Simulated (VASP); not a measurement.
# CeSb seen along its three axes

CeSb, tetragonal, space group I4/mmm (No. 139), a = 4.367 Å and c = 6.201 Å. Cell and atoms were relaxed with PBEsol+U in VASP.

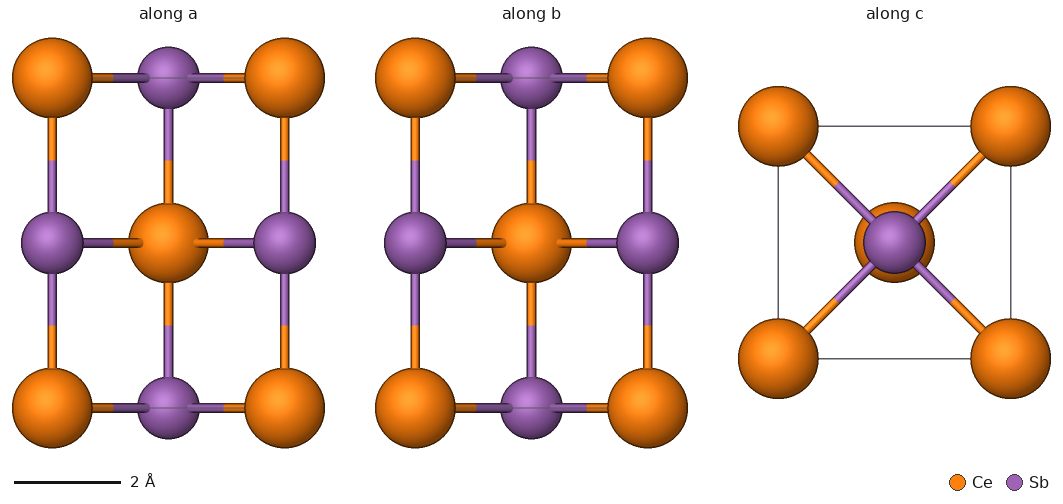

Down c the outline of the cell is a square, 4.37 Å on a side. The other two views show the cell's height c = 6.20 Å.

Atoms that lie behind one another merge in such a view: the 15 balls drawn show at 9 places down a, 9 places down b and 5 places down c.

The relaxed cell's volume is 9.8 % smaller than the measured one.

The run (VASP, cell relaxation, PBEsol+U, spin-polarised, CeSb, 4 atoms, k-mesh 5×5×4, cutoff 400 eV) took 3.9 min on 4 MPI ranks of Intel Xeon 6975P-C (Granite Rapids), shared host.
